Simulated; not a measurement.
**CdS (Greenockite): spin-orbit coupling beyond the local functionals**

Wanted: gaps of CdS (Greenockite) with and without spin-orbit coupling, with cost.

Method: density functionals with and without spin-orbit coupling, plane waves, PAW.

**What was measured.**

- Gap 2.44 eV: direct optical gap from Tauc plot of (alpha h nu)^2; UV-Vis diffuse reflectance, Tauc plot; powder (hydrothermally grown snowflake-like CdS powder, without cocatalyst) (“Electric double layer-mediated polarization field for optimizing photogenerated carrier dynamics and thermodynamics”, 2023, pmc:10275871).

- Gap 2.5809 ± 0.0002 eV: A gap, Gamma7c-Gamma9v, natural isotopic composition; exciton reflectance; bulk crystal (natural CdS) (quoted in “Isotope dependence of band-gap energy”, 2008, arxiv:0807.2152).

- Gap 2.5963 ± 0.0002 eV: B gap, Gamma7c-Gamma7v, natural isotopic composition; exciton reflectance; bulk crystal (natural CdS) (quoted in “Isotope dependence of band-gap energy”, 2008, arxiv:0807.2152).

Most raw output is cut from this account.

### Step 1. The starting structure

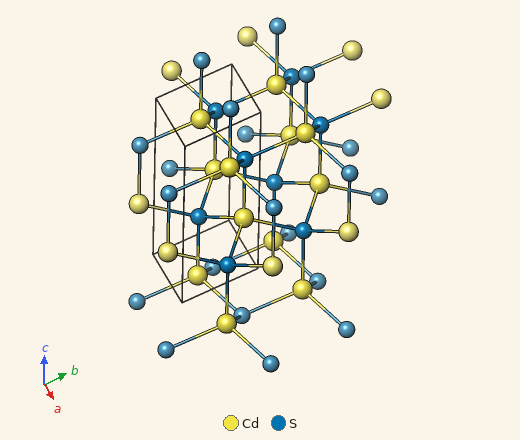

The starting structure, seen slightly off an axis (cadmium yellow, sulfur blue). 2×2×1 cells are drawn. Some periodic images of atoms are drawn too.

Structure file:

```cif
data_structure
_symmetry_space_group_name_H-M 'P6_3mc'
_symmetry_Int_Tables_number 186
_cell_length_a 4.1370
_cell_length_b 4.1370
_cell_length_c 6.7144
_cell_angle_alpha 90.000
_cell_angle_beta 90.000
_cell_angle_gamma 120.000
_cell_volume 99.52
loop_
_atom_site_label
_atom_site_type_symbol
_atom_site_symmetry_multiplicity
_atom_site_Wyckoff_symbol
_atom_site_fract_x
_atom_site_fract_y
_atom_site_fract_z
_atom_site_occupancy
Cd1 Cd 2 b 0.66667 0.33333 0.00000 1
S1 S 2 b 0.66667 0.33333 0.37500 1
```

The cell and positions come from the Crystallography Open Database and are kept as given unless a step says otherwise. The default PAW set here is soft_2. Its files were made with PBE.

### Step 2. HSE06, 6×6×2 mesh

This step: DFT, HSE06, plane waves, PAW.

The input, input.yaml:

```yaml
crystal:
  lattice:
    - [4.137, 0.0, 0.0]
    - [-2.0685, 3.5827470955, 0.0]
    - [0.0, 0.0, 6.7144]
  atoms:
    - { symbol: Cd, position: [0.6666666667, 0.3333333333, 0.0] }
    - { symbol: Cd, position: [0.3333333333, 0.6666666667, 0.5] }
    - { symbol: S, position: [0.6666666667, 0.3333333333, 0.375] }
    - { symbol: S, position: [0.3333333333, 0.6666666667, 0.875] }
kpoints:
  mp_grid: { grid: [6, 6, 2] }
  band_path:
    path:
      - [0.0, 0.0, 0.0]
      - [0.5, 0.0, 0.0]
      - [0.33333333, 0.33333333, 0.0]
      - [0.0, 0.0, 0.5]
      - [0.5, 0.0, 0.5]
      - [0.33333333, 0.33333333, 0.5]
    npoints: 1
hamiltonian:
  xc: hse06
scf:
  occupations: { method: fixed }
  n_extra_bands: 5
output:
  eigenvalues: true
```

Run with:

```bash
$ dft run input.yaml --threads 3 --pin off --max-ram 92160MiB --backend cuda --events-out ev --progress --plain --runs-dir out --devices 1 --max-vram 13GiB
```

The job ended after 19 s (1 × NVIDIA H100 80GB HBM3 (shared by 6 runs) with 3 threads of AMD EPYC 7R13 (Zen 3), shared host; peak memory 1.3 GiB).

Numbers from this step:

* gap: 2.245 eV
* valence top at: Γ
* conduction bottom at: Γ
* least direct gap: 2.245 eV
* exact-exchange fraction: 0.25

The gap is direct, at Γ.

### Step 3. HSE06+SOC, 6×6×2 mesh

Spin-orbit coupling can split or shift the edges; a non-collinear run measures by how much.

This step: DFT, HSE06 with spin-orbit coupling, plane waves, PAW.

Edit input.yaml of step 2 so:

```diff
@@ -25,3 +25,6 @@
   occupations: { method: fixed }
-  n_extra_bands: 5
+  n_extra_bands: 10
+magnetization:
+  noncollinear: true
+  spin_orbit: true
 output:
```

Elapsed: 47 s, on 1 × NVIDIA H100 80GB HBM3 (shared by 6 runs) with 3 threads; peak memory 1.8 GiB.

This step gave:

```yaml
gap: 2.222 eV
valence_top_at: Γ
conduction_bottom_at: Γ
least_direct_gap: 2.222 eV
exact_exchange_fraction: 0.25
```

The gap stands −0.02 eV against HSE06.

### Step 4. Together

Times are wall times on 1 × NVIDIA H100 80GB HBM3 (shared by 6 runs) with 3 threads of AMD EPYC 7R13 (Zen 3), shared host, good to a factor of about two.

```
level  gap (eV)  with coupling (eV)  change (eV)  time  with coupling
HSE06      2.24                2.22        −0.02  19 s           47 s
```

### Step 5. Outcome

```
HSE06     : 2.24 eV
HSE06+SOC : 2.22 eV
```

In words: Spin-orbit coupling changes the gap by −0.02 eV and the least direct gap by −0.02 eV. Against experiment, by HSE06+SOC: the direct gap of 2.22 eV lies −0.22 eV from the measured 2.44 eV (direct, 2023); the direct gap of 2.22 eV lies −0.36 eV from the measured 2.5809 ± 0.0002 eV (exciton, quoted 2008); the direct gap of 2.22 eV lies −0.37 eV from the measured 2.5963 ± 0.0002 eV (exciton, quoted 2008). An exciton line or allowed optical edge lies below the quasiparticle gap by the binding energy; a forbidden edge can push the onset above it. The lattice is static and excitons are left out.

[Paths, hosts, dates, memory and timing lines, banners, echoed tables and standing remarks are left out of the program output.]

[Logs are printed without paths, hosts, clocks, repeated set-up lines and the standing remarks that a program may print on its own settings, such as how far it seeks lower states.]

[Runs of the session that timed out or met a known fault of the program may be left out.]

[Cells called generated may have been cut or substituted from an entry of the Crystallography Open Database or the Materials Project.]

[Hosts, paths, dates, database ids (printed as entryN), source tags and the programs' standing remarks are cut or masked in the printed files.]

[A measured exciton line marks the direct gap, and lies below it by the binding energy; an indirect gap isn't to be set against it.]
